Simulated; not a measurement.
**GaAs− (doublet): from Hartree-Fock to the top rungs, aug-cc-pVDZ**

Aim: climb from Hartree-Fock through coupled cluster and multireference methods for GaAs− (doublet) at one geometry and basis, and see what each rung misses.

Method: aug-cc-pVDZ, core rule «outside noble gas», up to 28 orbitals frozen; program: unnamed code, Gaussian basis.

The runs, in order: UHF; CCSD(T) on ROHF; CCSD(T) on UHF; BCCD(T) on ROHF; CISD; CCSDT(Q) on ROHF; CCSDT(Q) on UHF; CASSCF and MRCISD+Q, 9 electrons in 8 orbitals; CASSCF and NEVPT2, 9 electrons in 8 orbitals.

30 further runs of the same task are left out: 4 for a known fault of the program, 13 that didn't finish, 13 set aside as unsound or not needed.

## 1. The geometry

The geometry is a PBE0/def2-TZVPD stationary point (not a proven minimum) of the parent state, kept for this charge and spin. No spin-orbit coupling is included. The filled d shell of Ga, As may be among the frozen orbitals whatever the setting's name suggests; the logs give the count.

2 atoms, charge -1, spin multiplicity 2.

Atoms are counted from 1 here; the program's logs count them from 0.

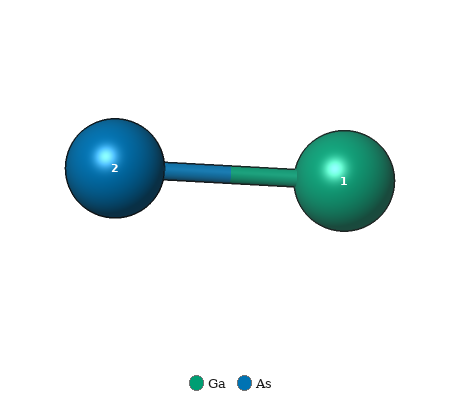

The structure; gallium teal, arsenic blue; atoms are numbered from 1 in the order of the file.

In the tables R marks a restricted open-shell determinant and U an unrestricted one; 'valence' is the active space of 9 electrons in 8 orbitals; energies count from the table's Hartree-Fock row.

## 2. UHF

in.yaml reads:

```yaml
crystal:
  periodic: [false, false, false]
  atoms:
    - {symbol: Ga, position_ang: [0.000000, 0.000000, 0.000000]}
    - {symbol: As, position_ang: [0.000000, 0.000000, 2.464100]}
basis:
  gaussian: {orbitals: aug-cc-pVDZ}
total_charge: -1
magnetization: {spin_polarized: true, initial_magnetization: 1}
hamiltonian: {xc: hf}
output: {orbitals: {seedname: orbitals}}
```

Started as:

```console
dft run in.yaml --threads 1 --pin off --events-out ev --progress --plain --max-ram 2393MiB
```

Log:

```text
Functional definition: HF
  name "HF"
  cite "Fock, Z. Phys. 61, 126 (1930) doi:10.1007/BF01340294"
  parent pbe
  exchange = exact_x
  correlation = 0
839 factors; integrals over basis functions are off by at most 5.7e-4 eV
mean field evaluation 1: about -113127.6882 eV, gradient 6.9e0 eV
mean field evaluation 2: about -113127.6873 eV, gradient 6.9e0 eV
mean field evaluation 4: about -113128.4473 eV, gradient 1.7e0 eV
mean field evaluation 8: about -113128.5242 eV, gradient 3.1e-1 eV
mean field evaluation 16: about -113128.6006 eV, gradient 4.1e-4 eV
mean field evaluation 32: about -113129.0369 eV, gradient 2.7e-5 eV
mean field evaluation 64: about -113128.9059 eV, gradient 5.5e-1 eV
mean field evaluation 96: about -113128.8555 eV, gradient 1.2e0 eV
mean field evaluation 128: about -113125.7985 eV, gradient 6.6e0 eV
mean field evaluation 160: about -113129.0320 eV, gradient 9.5e-2 eV
mean field evaluation 192: about -113128.4437 eV, gradient 5.3e-4 eV
mean field evaluation 224: about -113129.0369 eV, gradient 7.4e-6 eV
mean field -113129.03690729 eV, -4157.4154247275 hartree, gradient 7.4e-6 eV, S^2 0.862136; 9 other end points of the search recorded, 0 dependent functions left out
reference -113129.03690729 eV, -4157.4154247275 hartree; 33, 32 occupied and 39, 40 virtual orbitals, 839 factors
Total energy: -113129.03690729 eV, -4157.4154247275 hartree
```

It took 20 s on 1 thread of Arm Neoverse V1, shared host.

From the report: ⟨S²⟩ of the determinant 0.862 (pure doublet: 0.75).

## 3. CCSD(T) on ROHF

Changes to in.yaml since step 2:

```diff
@@ -8,4 +8,3 @@
 total_charge: -1
-magnetization: {spin_polarized: true, initial_magnetization: 1}
-hamiltonian: {xc: hf}
-output: {orbitals: {seedname: orbitals}}
+magnetization: {spin_polarized: false, initial_magnetization: 1}
+correlation: {method: ccsd_t, electrons: outside_noble_gas}
```

Same command.

Log, shortened:

```text
Functional definition: HF
  name "HF"
  cite "Fock, Z. Phys. 61, 126 (1930) doi:10.1007/BF01340294"
  parent pbe
[...]
839 factors; integrals over basis functions are off by at most 5.7e-4 eV
[...]
mean field -113128.93724074 eV, -4157.4117620493 hartree, gradient 2.1e-6 eV, S^2 0.750000; 15 other end points of the search recorded, 0 dependent functions left out
[...]
determinant -113128.93724074 eV, -4157.4117620493 hartree, with singles and doubles -113133.67132357 eV, -4157.5857363845 hartree
determinant -113128.29928484 eV, -4157.3883176024 hartree, with singles and doubles -113133.45534135 eV, -4157.5777991842 hartree
determinant -113126.11846899 eV, -4157.3081740982 hartree, with singles and doubles -113130.66064421 eV, -4157.4750959589 hartree
determinant -113125.96199077 eV, -4157.3024236297 hartree, with singles and doubles -113130.73696706 eV, -4157.4779007716 hartree
determinant -113125.78023707 eV, -4157.2957443046 hartree, with singles and doubles -113130.82973815 eV, -4157.4813100464 hartree
determinant -113125.71921429 eV, -4157.2935017588 hartree, with singles and doubles -113130.17821243 eV, -4157.4573669179 hartree
determinant -113128.93724074 eV, -4157.4117620493 hartree, with singles and doubles -113133.67191030 eV, -4157.5857579466 hartree
determinant -113128.29928484 eV, -4157.3883176024 hartree, with singles and doubles -113133.45544759 eV, -4157.5778030885 hartree
[...]
28 core orbitals not correlated: weight in the atoms' cores, before any rotation towards them, 0.999 or more for the frozen orbitals, at most 0.001 for the correlated occupied ones
reference -113128.93724074 eV, -4157.4117620493 hartree; 5, 4 occupied and 39, 40 virtual orbitals, 839 factors
second order -4.02026788 eV of doubles, -0.05012970 eV of singles
cycle   1  -4.73466991 eV  change   -3.4e-7 eV  update   2.5e-6
perturbative correction -0.25317919 eV, -0.0093041635 hartree
Total energy: -113133.92508983 eV, -4157.5950621227 hartree
```

Wall time 50 s (1 thread of Arm Neoverse V1, shared host).

From the report: correlation -4.9878 eV; T1 0.033; largest double amplitude 0.05.

## 4. CCSD(T) on UHF

Changes to in.yaml since step 3:

```diff
@@ -8,3 +8,3 @@
 total_charge: -1
-magnetization: {spin_polarized: false, initial_magnetization: 1}
+magnetization: {spin_polarized: true, initial_magnetization: 1}
 correlation: {method: ccsd_t, electrons: outside_noble_gas}
```

Launched as before.

Log:

```text
Functional definition: HF
  name "HF"
  cite "Fock, Z. Phys. 61, 126 (1930) doi:10.1007/BF01340294"
  parent pbe
  exchange = exact_x
  correlation = 0
839 factors; integrals over basis functions are off by at most 5.7e-4 eV
mean field evaluation 1: about -113127.6882 eV, gradient 6.9e0 eV
mean field evaluation 2: about -113127.6873 eV, gradient 6.9e0 eV
mean field evaluation 4: about -113128.4473 eV, gradient 1.7e0 eV
mean field evaluation 8: about -113128.5242 eV, gradient 3.1e-1 eV
mean field evaluation 16: about -113128.6006 eV, gradient 4.1e-4 eV
mean field evaluation 32: about -113128.2701 eV, gradient 4.2e0 eV
mean field evaluation 64: about -113128.4482 eV, gradient 1.4e-1 eV
mean field evaluation 96: about -113128.4431 eV, gradient 8.3e-2 eV
mean field evaluation 128: about -113129.0367 eV, gradient 2.2e-2 eV
mean field evaluation 160: about -113127.3092 eV, gradient 1.3e0 eV
mean field evaluation 192: about -113129.0369 eV, gradient 3.8e-6 eV
mean field evaluation 224: about -113128.4437 eV, gradient 5.2e-3 eV
mean field evaluation 256: about -113128.8870 eV, gradient 9.8e-1 eV
mean field evaluation 288: about -113129.0364 eV, gradient 2.7e-2 eV
mean field evaluation 320: about -113129.0368 eV, gradient 1.2e-2 eV
mean field evaluation 352: about -113128.6005 eV, gradient 5.1e-3 eV
mean field evaluation 384: about -113127.6303 eV, gradient 1.7e-1 eV
mean field evaluation 416: about -113127.3710 eV, gradient 7.6e-3 eV
mean field evaluation 448: about -113126.9084 eV, gradient 2.0e-1 eV
mean field evaluation 480: about -113127.4388 eV, gradient 1.4e-1 eV
mean field evaluation 512: about -113126.9433 eV, gradient 5.0e-3 eV
mean field evaluation 544: about -113126.9312 eV, gradient 1.5e0 eV
mean field evaluation 576: about -113127.3326 eV, gradient 8.4e-1 eV
mean field evaluation 608: about -113126.7323 eV, gradient 8.4e-4 eV
mean field evaluation 640: about -113125.9796 eV, gradient 4.5e-3 eV
mean field evaluation 672: about -113128.9938 eV, gradient 1.0e0 eV
mean field evaluation 704: about -113127.3238 eV, gradient 1.4e0 eV
mean field evaluation 736: about -113127.1968 eV, gradient 2.0e0 eV
mean field evaluation 768: about -113127.5062 eV, gradient 2.0e-1 eV
mean field evaluation 800: about -113127.5145 eV, gradient 2.1e-1 eV
mean field evaluation 832: about -113125.9621 eV, gradient 3.7e0 eV
mean field evaluation 864: about -113127.4421 eV, gradient 3.5e-3 eV
mean field evaluation 896: about -113127.5119 eV, gradient 6.9e-4 eV
mean field evaluation 928: about -113126.9432 eV, gradient 2.1e-2 eV
mean field evaluation 960: about -113126.9431 eV, gradient 6.0e-4 eV
mean field evaluation 992: about -113126.7830 eV, gradient 2.2e-4 eV
mean field evaluation 1024: about -113126.5998 eV, gradient 3.3e0 eV
mean field evaluation 1056: about -113128.9288 eV, gradient 2.3e0 eV
mean field evaluation 1088: about -113126.3680 eV, gradient 8.4e0 eV
mean field evaluation 1120: about -113129.0234 eV, gradient 4.0e-1 eV
mean field evaluation 1152: about -113127.9193 eV, gradient 5.2e0 eV
mean field evaluation 1184: about -113127.5744 eV, gradient 1.1e0 eV
mean field evaluation 1216: about -113127.2398 eV, gradient 4.3e-1 eV
mean field evaluation 1248: about -113127.5202 eV, gradient 2.8e-4 eV
mean field evaluation 1280: about -113126.6478 eV, gradient 7.5e-2 eV
mean field evaluation 1312: about -113126.6480 eV, gradient 1.5e-2 eV
mean field evaluation 1344: about -113126.4937 eV, gradient 2.2e0 eV
mean field evaluation 1376: about -113127.3870 eV, gradient 1.1e0 eV
mean field evaluation 1408: about -113127.4699 eV, gradient 2.7e0 eV
mean field evaluation 1440: about -113127.8320 eV, gradient 2.7e0 eV
mean field evaluation 1472: about -113127.5119 eV, gradient 7.6e-4 eV
mean field evaluation 1504: about -113126.7830 eV, gradient 7.1e-3 eV
mean field evaluation 1536: about -113126.7830 eV, gradient 9.9e-4 eV
mean field evaluation 1568: about -113126.3438 eV, gradient 1.1e-1 eV
mean field evaluation 1600: about -113127.2456 eV, gradient 9.1e-4 eV
mean field evaluation 1632: about -113126.7633 eV, gradient 4.6e-1 eV
mean field evaluation 1664: about -113125.9194 eV, gradient 4.3e0 eV
mean field evaluation 1696: about -113125.9772 eV, gradient 2.7e-1 eV
mean field evaluation 1728: about -113125.8928 eV, gradient 1.3e0 eV
mean field evaluation 1760: about -113125.9862 eV, gradient 3.2e-1 eV
Error: SIGTERM received: run cancelled behind 1763 evaluations of the mean field
```

Run time: 2.3 min. Hardware: 1 thread of Arm Neoverse V1, shared host.

The run was cut at its time limit; it gives no energy for the table.

## 5. BCCD(T) on ROHF

Changes to in.yaml since step 4:

```diff
@@ -8,3 +8,3 @@
 total_charge: -1
-magnetization: {spin_polarized: true, initial_magnetization: 1}
-correlation: {method: ccsd_t, electrons: outside_noble_gas}
+magnetization: {spin_polarized: false, initial_magnetization: 1}
+correlation: {method: bccd_t, electrons: outside_noble_gas}
```

Same command.

Log, shortened:

```text
Functional definition: HF
  name "HF"
  cite "Fock, Z. Phys. 61, 126 (1930) doi:10.1007/BF01340294"
  parent pbe
[...]
839 factors; integrals over basis functions are off by at most 5.7e-4 eV
[...]
mean field -113128.93724074 eV, -4157.4117620493 hartree, gradient 2.1e-6 eV, S^2 0.750000; 15 other end points of the search recorded, 0 dependent functions left out
[...]
determinant -113128.93724074 eV, -4157.4117620493 hartree, with singles and doubles -113133.67132357 eV, -4157.5857363845 hartree
determinant -113128.29928484 eV, -4157.3883176024 hartree, with singles and doubles -113133.45534135 eV, -4157.5777991842 hartree
determinant -113126.11846899 eV, -4157.3081740982 hartree, with singles and doubles -113130.66064421 eV, -4157.4750959589 hartree
determinant -113125.96199077 eV, -4157.3024236297 hartree, with singles and doubles -113130.73696706 eV, -4157.4779007716 hartree
[...]
determinant -113125.71921429 eV, -4157.2935017588 hartree, with singles and doubles -113130.17821243 eV, -4157.4573669179 hartree
determinant -113128.93724074 eV, -4157.4117620493 hartree, with singles and doubles -113133.67191030 eV, -4157.5857579466 hartree
determinant -113128.29928484 eV, -4157.3883176024 hartree, with singles and doubles -113133.45544759 eV, -4157.5778030885 hartree
[...]
28 core orbitals not correlated: weight in the atoms' cores, before any rotation towards them, 0.999 or more for the frozen orbitals, at most 0.001 for the correlated occupied ones
reference -113128.93724074 eV, -4157.4117620493 hartree; 5, 4 occupied and 39, 40 virtual orbitals, 839 factors
second order -4.02026788 eV of doubles, -0.05012970 eV of singles
cycle   1  -4.72188938 eV  change    1.3e-2 eV  update   2.0e-2
[...]
cycle  11  -4.72277657 eV  change   -1.6e-6 eV  update   7.6e-6
perturbative correction -0.26396505 eV, -0.0097005367 hartree
Total energy: -113133.92398236 eV, -4157.5950214238 hartree
```

Wall time 46 s (1 thread of Arm Neoverse V1, shared host).

From the report: correlation -4.9867 eV; largest double amplitude 0.05.

(Continued in part 2 of 2.)
